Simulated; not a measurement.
## Elastic-constant calculation, with input and output: CaSe (part 1 of 2)

- system: CaSe (Fm-3m, 2 atoms in the cell)
- method: DFT, PBEsol, plane waves, PAW, no spin polarisation

The structure derives from an entry of the Crystallography Open Database. Figures and captions count atoms from 1; the log counts them from 0 in places.

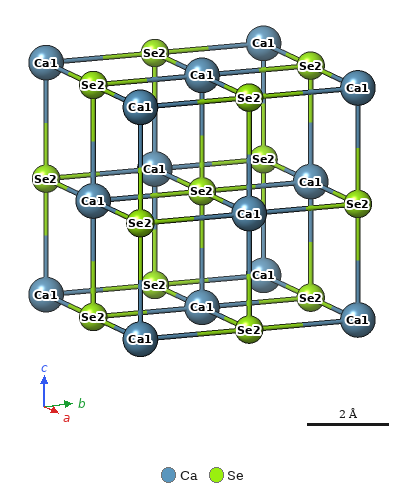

**Figure 1.** The structure as given in the input (ball-and-stick view of the cell 4 times as large as that of the calculation, set on its symmetry axes, seen slightly off an axis; atoms are numbered from 1 in the order of the input). Near neighbours in the crystal (not all of them lie inside the picture): Ca has 6 Se at 2.93 Å; Se has 6 Ca at 2.93 Å.

Results in brief

| quantity | value |
| --- | --- |
| outcome | converged |
| space group (tolerance 0.01 Å) | Fm-3m (225) |
| electrons treated | 26 |
| free energy | −7222.0398 eV |
| Fermi energy | 7.245 eV |
| gap on the k-point mesh | 1.88 eV |
| pressure | −0.01 GPa |
| largest force (length of the vector) | under 0.001 eV/Å |
| hardware | 1 thread of Arm Neoverse V1, 24 GiB of memory available, shared host |
| wall time | 27 s |
| peak memory | 0.39 GiB |

Notes

Settings chosen away from the usual ones: basis.ecutrho_ratio = 6, basis.ecutwfc = "400 eV". The program warns: the cutoff is below the recommended one.

The input
```yaml
crystal:
  lattice:
    - [0.0, 2.93445023552, 2.93445023552]
    - [2.93445023552, 0.0, 2.93445023552]
    - [2.93445023552, 2.93445023552, 0.0]
  atoms:
    - { symbol: Ca, position: [0.0, 0.0, 0.0] }
    - { symbol: Se, position: [0.5, 0.5, 0.5] }
kpoints:
  mp_grid: { grid: [8, 8, 8] }
scf:
  occupations: { method: fixed }
hamiltonian:
  xc: pbesol
  pseudopotentials: { kind: paw }
elastic:
  mode: relaxed_ion
  stencil: four_point
  amplitude: 0.005
basis:
  ecutrho_ratio: 6
  ecutwfc: "400 eV"
```

Launched with:
```bash
dft run input.yaml --threads 1 --pin off --max-ram 2048MiB --backend cpu --events-out ev --progress --plain --runs-dir out
```

Output
```
Warning: basis.ecutwfc = 400 eV is below the records' recommended 420 eV, and the density's cutoff is lower with it unless basis.ecutrho_ratio is high enough to keep the records' density cutoff: compare with a run at a higher cutoff
Engine: dft, aarch64-unknown-linux-gnu
Pseudopotentials: kind: paw
Pseudopotential: Ca, paw, valence charge 10, recommended cutoff 420 eV (normal), Ca.paw
Pseudopotential: Se, paw, valence charge 16, recommended cutoff 420 eV (normal), Se.paw
Functional definition: PBEsol
  exchange = pbesol_x
  correlation = pbesol_c
Crystal: 2 atoms, lattice volume = 50.537 Å³
Basis set: ecut = 400 eV, 941 PW (Γ), exchange–correlation on 72×72×72 points (8 copies of the dense FFT grid, shifted against one another)
Bands: 17, of which v1, the nominal top of the filled ones, is band 13 counted from 1 (12 counted from 0)
Symmetry: 48 space group operations
Space group: Fm-3m (ITA 225), of the structure as read, at distance tolerance 3.7e-5 Å
k-points: 29 of 512
Non-local potential: Ca, projectors of the file, l = 0: 3, l = 1: 2, l = 2: 2
Non-local potential: Se, projectors of the file, l = 0: 2, l = 1: 2, l = 2: 3, l = 3: 1
PAW form: soft (Blöchl's): semilocal exchange-correlation on the pseudo side does not see the compensation charge
PAW frozen core: Ca, regenerated for the run's functional, and the local potential with it (the file was generated under x = pbe(κ = 0.804, μ = 0.2195149727645171), c = pbe(β = 0.06672455060314922))
PAW frozen core: Se, regenerated for the run's functional, and the local potential with it (the file was generated under x = pbe(κ = 0.804, μ = 0.2195149727645171), c = pbe(β = 0.06672455060314922))
PAW one-centre angular grid: Ca, 110 points (default); XC on 64 Gauss nodes
PAW one-centre angular grid: Se, 590 points (default); XC on 64 Gauss nodes
Initial density: superposition of atomic densities (neutral atoms: chi_scale 0, normalization atom), corrected by the library's trained network
Initial wavefunctions: pseudopotential atomic-orbital guess
Functional: x = pbesol(κ = 0.804, μ = 0.12345679012345678), c = pbesol(β = 0.046)
SCF iter   1: F=—  HF=-7222.041704 eV  |F-HF|=—  |Δ(HF+E_count)|=         —  Δρ=2.83e-3  dr2=5.30e-3  ethr=1.77e-3  ⟨swp⟩=4.1  Hψ=2375  notcnv=0  defer=11
preconditioner: auto → none  [insulator: Δε(μ)=1.841 eV  Ē_g=8.960 eV  n_scr=14 (ndim 8)  ℏωp=14.8 eV  f_vac=0.000  ε∞_Penn≈3.7]
SCF iter   2: F=—  HF=-7222.039754 eV  |F-HF|=—  |Δ(HF+E_count)|=   1.95e-3  Δρ=1.01e-3  dr2=3.38e-4  ethr=2.04e-5  ⟨swp⟩=2.2  Hψ=969  notcnv=0  defer=53
SCF iter   3: F=—  HF=-7222.039782 eV  |F-HF|=—  |Δ(HF+E_count)|=   2.85e-5  Δρ=3.59e-4  dr2=3.46e-5  ethr=1.30e-6  ⟨swp⟩=3.0  Hψ=853  notcnv=0  defer=53
SCF iter   4: F=—  HF=-7222.039794 eV  |F-HF|=—  |Δ(HF+E_count)|=   1.17e-5  Δρ=6.48e-5  dr2=1.39e-6  ethr=1.33e-7  ⟨swp⟩=2.0  Hψ=579  notcnv=0
SCF iter   5: F=—  HF=-7222.039793 eV  |F-HF|=—  |Δ(HF+E_count)|=   5.87e-7  Δρ=1.18e-5  dr2=1.24e-7  ethr=5.34e-9  ⟨swp⟩=2.0  Hψ=864  notcnv=0
SCF iter   6: F=—  HF=-7222.039793 eV  |F-HF|=—  |Δ(HF+E_count)|=   3.75e-8  Δρ=3.11e-6  dr2=3.26e-9  ethr=4.76e-10  ⟨swp⟩=2.1  Hψ=615  notcnv=0
SCF iter   7: F=—  HF=-7222.039793 eV  |F-HF|=—  |Δ(HF+E_count)|=   1.83e-9  Δρ=5.56e-7  dr2=2.52e-10  ethr=1.25e-11  ⟨swp⟩=2.9  Hψ=839  notcnv=0
SCF iter   8: F=—  HF=-7222.039793 eV  |F-HF|=—  |Δ(HF+E_count)|=  7.82e-11  Δρ=1.21e-7  dr2=1.55e-11  ethr=9.69e-13 (applied; sched 1.00e-12)  ⟨swp⟩=2.9  Hψ=870  notcnv=0
SCF iter   9: F=—  HF=-7222.039793 eV  |F-HF|=—  |Δ(HF+E_count)|=  5.46e-12  Δρ=1.91e-8  dr2=3.39e-13  ethr=5.97e-14 (applied; sched 1.00e-12)  ⟨swp⟩=2.0  Hψ=870  notcnv=0
SCF iter  10: F=-7222.039793 eV  HF=-7222.039793 eV  |F-HF|=1.82e-12  |Δ(HF+E_count)|=    0.00e0  Δρ=7.14e-10  dr2=3.49e-16  ethr=1.00e-12  ⟨swp⟩=5.5  Hψ=2164  notcnv=0
SCF 1 converged in 10 iterations: F = -7222.039793 eV  dr2 = 3.49e-16
  greatest PAW one-centre occupation: 1.000 electrons in one spin orbital (limit 2), on the Se atom at site 1 (counted from 0), in its partial waves of l = 2
Crystal: 2 atoms, lattice volume = 50.032 Å³
Basis set: ecut = 400 eV, 925 PW (Γ), exchange–correlation on 72×72×72 points (8 copies of the dense FFT grid, shifted against one another)
Symmetry: 16 space group operations
k-points: 59 of 512
Initial density: handed on by an earlier stage of this run
Initial wavefunctions: those handed on with the density
iter 1 solved again at ethr=2.37e-6 eV; its pass at ethr=3.10e-3 eV (dr2=6.16e-4 eV) is discarded
SCF iter   1: F=—  HF=-7222.038144 eV  |F-HF|=—  |Δ(HF+E_count)|=         —  Δρ=8.44e-4  dr2=6.32e-4  ethr=2.37e-6  ⟨swp⟩=1.8  Hψ=5486  notcnv=0  defer=77
preconditioner: auto → none  [insulator: Δε(μ)=1.835 eV  Ē_g=9.004 eV  n_scr=14 (ndim 8)  ℏωp=14.8 eV  f_vac=0.000  ε∞_Penn≈3.7]
SCF iter   2: F=—  HF=-7222.037913 eV  |F-HF|=—  |Δ(HF+E_count)|=   2.31e-4  Δρ=3.37e-4  dr2=7.00e-5  ethr=2.37e-6  ⟨swp⟩=2.1  Hψ=1380  notcnv=0  defer=115
SCF iter   3: F=—  HF=-7222.037892 eV  |F-HF|=—  |Δ(HF+E_count)|=   2.12e-5  Δρ=1.19e-4  dr2=8.65e-6  ethr=2.69e-7  ⟨swp⟩=2.9  Hψ=1746  notcnv=0  defer=70
SCF iter   4: F=—  HF=-7222.037890 eV  |F-HF|=—  |Δ(HF+E_count)|=   2.17e-6  Δρ=2.64e-5  dr2=2.28e-7  ethr=3.33e-8  ⟨swp⟩=2.2  Hψ=1355  notcnv=0  defer=6
SCF iter   5: F=—  HF=-7222.037890 eV  |F-HF|=—  |Δ(HF+E_count)|=   1.33e-7  Δρ=6.81e-6  dr2=1.04e-8  ethr=8.79e-10  ⟨swp⟩=2.2  Hψ=1582  notcnv=0  defer=6
SCF iter   6: F=—  HF=-7222.037890 eV  |F-HF|=—  |Δ(HF+E_count)|=   3.79e-9  Δρ=9.30e-7  dr2=1.37e-10  ethr=4.02e-11  ⟨swp⟩=2.3  Hψ=1703  notcnv=0  defer=6
SCF iter   7: F=—  HF=-7222.037890 eV  |F-HF|=—  |Δ(HF+E_count)|=  9.28e-11  Δρ=1.21e-7  dr2=3.68e-12  ethr=5.27e-13 (applied; sched 1.00e-12)  ⟨swp⟩=2.3  Hψ=1480  notcnv=0  defer=6
SCF iter   8: F=-7222.037890 eV  HF=-7222.037890 eV  |F-HF|=3.64e-12  |Δ(HF+E_count)|=  3.64e-12  Δρ=1.09e-8  dr2=2.82e-14  ethr=1.00e-12  ⟨swp⟩=3.0  Hψ=3974  notcnv=0
SCF 2 converged in 8 iterations: F = -7222.037890 eV  dr2 = 2.82e-14
Crystal: 2 atoms, lattice volume = 51.042 Å³
iter 1 solved again at ethr=3.79e-9 eV; its pass at ethr=3.10e-3 eV (dr2=9.86e-7 eV) is discarded
SCF iter   1: F=—  HF=-7222.037908 eV  |F-HF|=—  |Δ(HF+E_count)|=         —  Δρ=1.46e-4  dr2=1.03e-6  ethr=3.79e-9  ⟨swp⟩=2.1  Hψ=5141  notcnv=0  defer=67
preconditioner: auto → none  [insulator: Δε(μ)=1.902 eV  Ē_g=8.942 eV  n_scr=14 (ndim 8)  ℏωp=14.7 eV  f_vac=0.000  ε∞_Penn≈3.7]
SCF iter   2: F=—  HF=-7222.037951 eV  |F-HF|=—  |Δ(HF+E_count)|=   4.22e-5  Δρ=7.18e-5  dr2=1.50e-7  ethr=3.79e-9  ⟨swp⟩=2.1  Hψ=1212  notcnv=0  defer=67
SCF iter   3: F=—  HF=-7222.037964 eV  |F-HF|=—  |Δ(HF+E_count)|=   1.36e-5  Δρ=1.12e-5  dr2=2.79e-9  ethr=5.78e-10  ⟨swp⟩=2.0  Hψ=1239  notcnv=0  defer=67
SCF iter   4: F=—  HF=-7222.037965 eV  |F-HF|=—  |Δ(HF+E_count)|=   3.11e-7  Δρ=3.26e-6  dr2=4.34e-10  ethr=1.07e-11  ⟨swp⟩=2.1  Hψ=1455  notcnv=0  defer=67
SCF iter   5: F=—  HF=-7222.037965 eV  |F-HF|=—  |Δ(HF+E_count)|=   2.70e-8  Δρ=5.39e-7  dr2=2.07e-11  ethr=1.67e-12  ⟨swp⟩=2.7  Hψ=1745  notcnv=0  defer=67
SCF iter   6: F=—  HF=-7222.037965 eV  |F-HF|=—  |Δ(HF+E_count)|=  7.06e-10  Δρ=4.49e-8  dr2=4.20e-13  ethr=7.97e-14 (applied; sched 1.00e-12)  ⟨swp⟩=2.0  Hψ=1770  notcnv=0  defer=67
SCF iter   7: F=-7222.037965 eV  HF=-7222.037965 eV  |F-HF|=1.82e-12  |Δ(HF+E_count)|=  1.82e-12  Δρ=1.01e-8  dr2=1.13e-14  ethr=1.00e-12  ⟨swp⟩=4.2  Hψ=3509  notcnv=0
SCF 3 converged in 7 iterations: F = -7222.037965 eV  dr2 = 1.13e-14
Crystal: 2 atoms, lattice volume = 50.790 Å³
SCF iter   1: F=—  HF=-7222.039314 eV  |F-HF|=—  |Δ(HF+E_count)|=         —  Δρ=3.82e-5  dr2=1.07e-8  ethr=1.00e-12  ⟨swp⟩=6.9  Hψ=6470  notcnv=0  defer=69
preconditioner: auto → none  [insulator: Δε(μ)=1.891 eV  Ē_g=8.963 eV  n_scr=14 (ndim 8)  ℏωp=14.7 eV  f_vac=0.000  ε∞_Penn≈3.7]
SCF iter   2: F=—  HF=-7222.039316 eV  |F-HF|=—  |Δ(HF+E_count)|=   2.48e-6  Δρ=1.91e-5  dr2=2.67e-9  ethr=1.00e-12  ⟨swp⟩=2.0  Hψ=1852  notcnv=0  defer=69
SCF iter   3: F=—  HF=-7222.039317 eV  |F-HF|=—  |Δ(HF+E_count)|=   8.26e-7  Δρ=1.60e-7  dr2=2.11e-11  ethr=1.00e-12  ⟨swp⟩=2.0  Hψ=1390  notcnv=0  defer=69
SCF iter   4: F=-7222.039317 eV  HF=-7222.039317 eV  |F-HF|=4.55e-12  |Δ(HF+E_count)|=  1.82e-12  Δρ=2.08e-8  dr2=7.38e-14  ethr=1.00e-12  ⟨swp⟩=3.3  Hψ=4044  notcnv=0
SCF 4 converged in 4 iterations: F = -7222.039317 eV  dr2 = 7.38e-14
Crystal: 2 atoms, lattice volume = 50.284 Å³
SCF iter   1: F=—  HF=-7222.039337 eV  |F-HF|=—  |Δ(HF+E_count)|=         —  Δρ=2.41e-5  dr2=4.21e-9  ethr=1.00e-12  ⟨swp⟩=6.9  Hψ=6493  notcnv=0  defer=72
preconditioner: auto → none  [insulator: Δε(μ)=1.863 eV  Ē_g=9.003 eV  n_scr=14 (ndim 8)  ℏωp=14.8 eV  f_vac=0.000  ε∞_Penn≈3.7]
SCF iter   2: F=—  HF=-7222.039338 eV  |F-HF|=—  |Δ(HF+E_count)|=   1.10e-6  Δρ=1.20e-5  dr2=1.05e-9  ethr=1.00e-12  ⟨swp⟩=2.0  Hψ=1857  notcnv=0  defer=72
SCF iter   3: F=—  HF=-7222.039339 eV  |F-HF|=—  |Δ(HF+E_count)|=   3.67e-7  Δρ=7.34e-8  dr2=3.61e-12  ethr=1.00e-12  ⟨swp⟩=2.0  Hψ=1386  notcnv=0  defer=72
SCF iter   4: F=—  HF=-7222.039339 eV  |F-HF|=—  |Δ(HF+E_count)|=  9.09e-13  Δρ=2.76e-8  dr2=2.69e-13  ethr=1.39e-14 (applied; sched 1.00e-12)  ⟨swp⟩=2.0  Hψ=1770  notcnv=0  defer=72
SCF iter   5: F=-7222.039339 eV  HF=-7222.039339 eV  |F-HF|=1.82e-12  |Δ(HF+E_count)|=  9.09e-13  Δρ=7.09e-9  dr2=9.70e-15  ethr=1.00e-12  ⟨swp⟩=4.0  Hψ=3031  notcnv=0
SCF 5 converged in 5 iterations: F = -7222.039339 eV  dr2 = 9.70e-15
Crystal: 2 atoms, lattice volume = 50.536 Å³
Symmetry: 8 space group operations
k-points: 95 of 512
iter 1 solved again at ethr=2.21e-7 eV; its pass at ethr=3.10e-3 eV (dr2=5.75e-5 eV) is discarded
```
